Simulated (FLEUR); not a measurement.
# Energy of HfB along an even scaling of the cell

System: HfB (2 atoms in the cell).
Method: Kohn-Sham DFT of a periodic cell, LDA, all-electron, no spin polarisation (FLEUR MaX-R8.1 (later development tree)).

The 5 runs differ only in the geometry, by an even scaling of the cell at fixed fractional positions. The structure derives from an entry of the Crystallography Open Database.

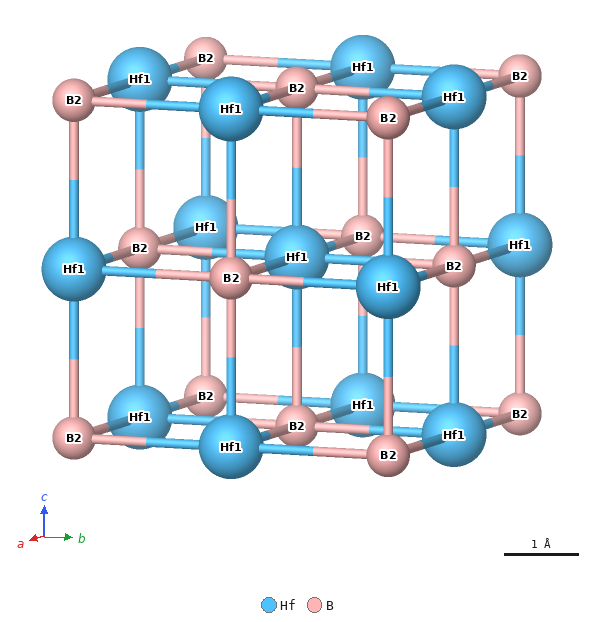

Figure 1. The structure of run 3 (ball-and-stick view of the cell 4 times as large as that of the calculation, set on its symmetry axes, seen slightly off an axis; atoms are numbered from 1 in the order of the input).

**Input of run 3**
```
<?xml version="1.0" encoding="UTF-8" standalone="no"?>
<fleurInput fleurInputVersion="0.39">
   <comment>
      HfB                                                                                                 
   </comment>
   <calculationSetup>
      <cutoffs Kmax="4.8" Gmax="14.9" GmaxXC="14.9" numbands="0"/>
      <scfLoop itmax="60" minDistance="0.00001" maxIterBroyd="15" imix="Anderson" alpha="0.05" precondParam="0.0" spinf="2.0" sdNocoIR="T"/>
      <coreElectrons ctail="T" frcor="F" kcrel="0" coretail_lmax="0"/>
      <xcFunctional name="vwn" relativisticCorrections="F"/>
      <magnetism jspins="1"/>
      <soc l_soc="F" theta="0.0" phi="0.0" spav="F"/>
      <expertModes spex="0" secvar="F"/>
      <geometryOptimization l_f="F" forcealpha="1.0" forcemix="BFGS" epsdisp="0.00001" epsforce="0.00001"/>
      <ldaU l_linMix="F" mixParam="0.05" spinf="1.0"/>
   </calculationSetup>
   <cell>
      <bzIntegration valenceElectrons="29.0" mode="hist" fermiSmearingEnergy="0.00183747">
         <kPointListSelection listName="default-1"/>
         <!-- k-points included here -->
         <xi:include xmlns:xi="http://www.w3.org/2001/XInclude" href="kpts.xml"> </xi:include>
      </bzIntegration>
      <!-- symmetry operations included here -->
      <xi:include xmlns:xi="http://www.w3.org/2001/XInclude" href="sym.xml"> </xi:include>
      <bulkLattice scale="1.0000000000">
         <bravaisMatrix>
            <row-1>    0.0000000000000000     4.3652673478260002     4.3652673478260002</row-1>
            <row-2>    4.3652673478260002     0.0000000000000000     4.3652673478260002</row-2>
            <row-3>    4.3652673478260002     4.3652673478260002     0.0000000000000000</row-3>
         </bravaisMatrix>
      </bulkLattice>
   </cell>
   <atomSpecies>
      <species name="Hafnium (Hf)" element="Hf" atomicNumber="72">
         <mtSphere radius="2.42" gridPoints="827" logIncrement="0.016"/>
         <atomicCutoffs lmax="10" lnonsphr="10"/>
         <electronConfig flipSpins="F">
            <coreConfig>(1s1/2) (2s1/2) (2p1/2) (2p3/2) (3s1/2) (3p1/2) (3p3/2) (4s1/2) (3d3/2) (3d5/2) (4p1/2) (4p3/2) (4d3/2) (4d5/2)</coreConfig>
            <valenceConfig>(5s1/2) (5p1/2) (5p3/2) (6s1/2) (4f5/2) (4f7/2) (5d3/2) (5d5/2)</valenceConfig>
            <stateOccupation state="(5d3/2)" spinUp="0.400000" spinDown="0.400000"/>
            <stateOccupation state="(5d5/2)" spinUp="0.600000" spinDown="0.600000"/>
         </electronConfig>
         <energyParameters s="6" p="6" d="5" f="4"/>
         <lo type="SCLO" l="0" n="5" eDeriv="0"/>
         <lo type="SCLO" l="1" n="5" eDeriv="0"/>
         <lo type="SCLO" l="2" n="5" eDeriv="2"/>
         <lo type="SCLO" l="3" n="4" eDeriv="2"/>
      </species>
      <species name="Boron (B)" element="B" atomicNumber="5">
         <mtSphere radius="1.5" gridPoints="513" logIncrement="0.02"/>
         <atomicCutoffs lmax="8" lnonsphr="8"/>
         <electronConfig flipSpins="F">
            <coreConfig>(1s1/2)</coreConfig>
            <valenceConfig>(2s1/2) (2p1/2) (2p3/2)</valenceConfig>
            <stateOccupation state="(2p1/2)" spinUp="0.166667" spinDown="0.166667"/>
            <stateOccupation state="(2p3/2)" spinUp="0.333333" spinDown="0.333333"/>
         </electronConfig>
         <energyParameters s="2" p="2" d="3" f="4"/>
         <lo type="SCLO" l="0" n="2" eDeriv="2"/>
         <lo type="SCLO" l="1" n="2" eDeriv="2"/>
         <lo type="SCLO" l="2" n="3" eDeriv="2"/>
      </species>
   </atomSpecies>
   <atomGroups>
      <atomGroup species="Hafnium (Hf)">
         <relPos label="                   1">1.000/2.000 1.000/2.000 1.000/2.000</relPos>
         <force calculate="T" relaxXYZ="TTT"/>
      </atomGroup>
      <atomGroup species="Boron (B)">
         <relPos label="                   2">.0000000000 .0000000000 .0000000000</relPos>
         <force calculate="T" relaxXYZ="TTT"/>
      </atomGroup>
   </atomGroups>
   <output dos="F" band="F" slice="F">
      <checks vchk="F" cdinf="F"/>
      <bandDOS minEnergy="-.5*Htr" maxEnergy="0.5*Htr" sigma="0.015" storeEVData="T"/>
      <vacuumDOS vacdos="F" integ="F" star="F" nstars="0" locx1="0.0" locy1="0.0" locx2="0.0" locy2="0.0" nstm="0" tworkf="0.0"/>
      <unfoldingBand unfoldBand="F" supercellX="1" supercellY="1" supercellZ="1"/>
      <plotting iplot="0" polar="F">
         <plot TwoD="T" vec1="  1.0  0.0  0.0" vec2="  0.0  1.0  0.0" vec3="  0.0  0.0  1.0" zero="  0.0  0.0  0.0" file="plot"/>
      </plotting>
      <chargeDensitySlicing numkpt="0" minEigenval="0.0" maxEigenval="0.0" nnne="0" pallst="F"/>
      <specialOutput eonly="F"/>
      <moessbauerParams electricFieldGradient="T" isomerShift="T" coreHyperfine="T" valenceHyperfine="T"/>
      <magneticCircularDichroism mcd="F" energyLo="-10.0" energyUp="0.0"/>
   </output>
  <!-- We include the file relax.xml here to enable relaxations (see documentation) -->
  <xi:include xmlns:xi="http://www.w3.org/2001/XInclude" href="relax.xml"> <xi:fallback/> </xi:include>
</fleurInput>
```

Command:
```bash
inpgen -f crystal.txt -profile fastHighL; fleur_MPI
```

Run 2 has the same physical settings and fractional positions; its lattice vectors (Å) are:
```
   0.000000    2.278780    2.278780
   2.278780    0.000000    2.278780
   2.278780    2.278780    0.000000
```

**Results, with one run withheld**

```csv
run,volume per atom (Å³),"free energy per atom, from the lowest run given (meV)"
1,11.587,171.22
2,11.833,?
3,12.326,50.33
4,12.819,10.07
5,13.066,0.00
```

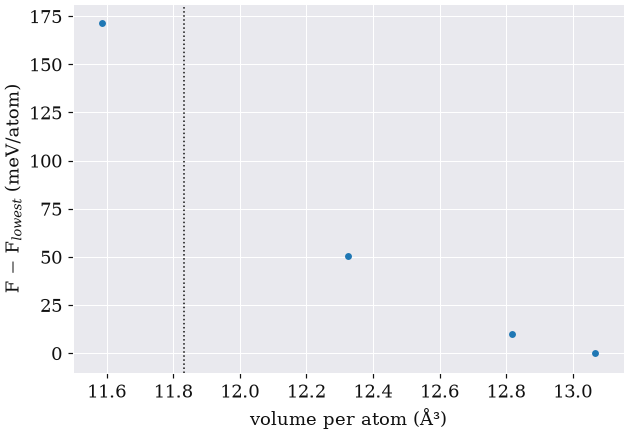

Figure 2. Free energy per atom of the runs given; the dotted line marks run 2.

Fit the runs given and predict run 2.

A quadratic polynomial in V^(−2/3) (the Birch–Murnaghan form), fitted to the 4 runs given, misses them by at most 0.02 meV per atom. With x = V^(−2/3) − 0.18638 Å⁻², it reads F = 39.622 + 9851.6 x + 5.5134e+05 x² (meV per atom). At run 2 it gives 121.84 meV per atom, and the run itself gives 121.82. The fit has no minimum inside this range.

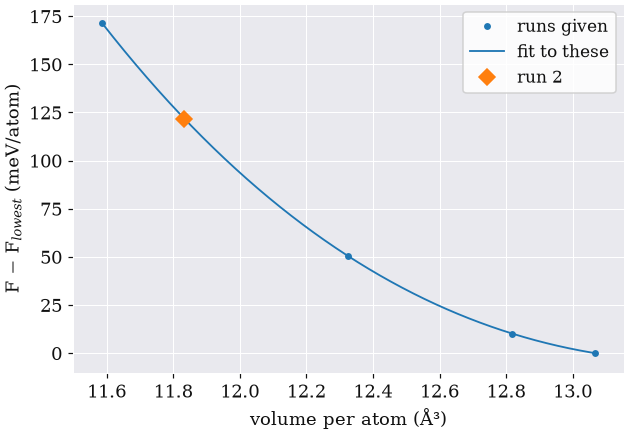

Figure 3. The fit and the withheld run.

**End of the output (run 2)**
```
[...]

 Iteration:     8   Distance:       0.05123902 me/bohr^3
Nuclear radius smaller than smallest radial mesh point for atom type 2 -- skipping its core isomer shift
Nuclear radius smaller than smallest radial mesh point for atom type 2 -- skipping its isomer shift

 Iteration:     9   Distance:       0.04158831 me/bohr^3
Nuclear radius smaller than smallest radial mesh point for atom type 2 -- skipping its core isomer shift
Nuclear radius smaller than smallest radial mesh point for atom type 2 -- skipping its isomer shift

 Iteration:    10   Distance:       0.00190261 me/bohr^3
Nuclear radius smaller than smallest radial mesh point for atom type 2 -- skipping its core isomer shift
Nuclear radius smaller than smallest radial mesh point for atom type 2 -- skipping its isomer shift

 Iteration:    11   Distance:       0.00123063 me/bohr^3
Nuclear radius smaller than smallest radial mesh point for atom type 2 -- skipping its core isomer shift
Nuclear radius smaller than smallest radial mesh point for atom type 2 -- skipping its isomer shift

 Iteration:    12   Distance:       0.00015828 me/bohr^3
Nuclear radius smaller than smallest radial mesh point for atom type 2 -- skipping its core isomer shift
Nuclear radius smaller than smallest radial mesh point for atom type 2 -- skipping its isomer shift

 Iteration:    13   Distance:       0.00001431 me/bohr^3
Nuclear radius smaller than smallest radial mesh point for atom type 2 -- skipping its core isomer shift
Nuclear radius smaller than smallest radial mesh point for atom type 2 -- skipping its isomer shift

 Iteration:    14   Distance:       0.00002093 me/bohr^3
Nuclear radius smaller than smallest radial mesh point for atom type 2 -- skipping its core isomer shift
Nuclear radius smaller than smallest radial mesh point for atom type 2 -- skipping its isomer shift

 Iteration:    15   Distance:       0.00000044 me/bohr^3

 ********************************************************************
 Run finished successfully
 Stop message:
   all done
 ********************************************************************
```

Notes: Spin–orbit coupling is left out, which matters for Hf.

Time and hardware: 5 timed runs behind this (LDA equation of state; inputs of 2 atoms) took 31 to 41 s of wall time each (median 38 s), on one thread of Arm Neoverse V1. The hosts were shared with other jobs, which can slow a run.
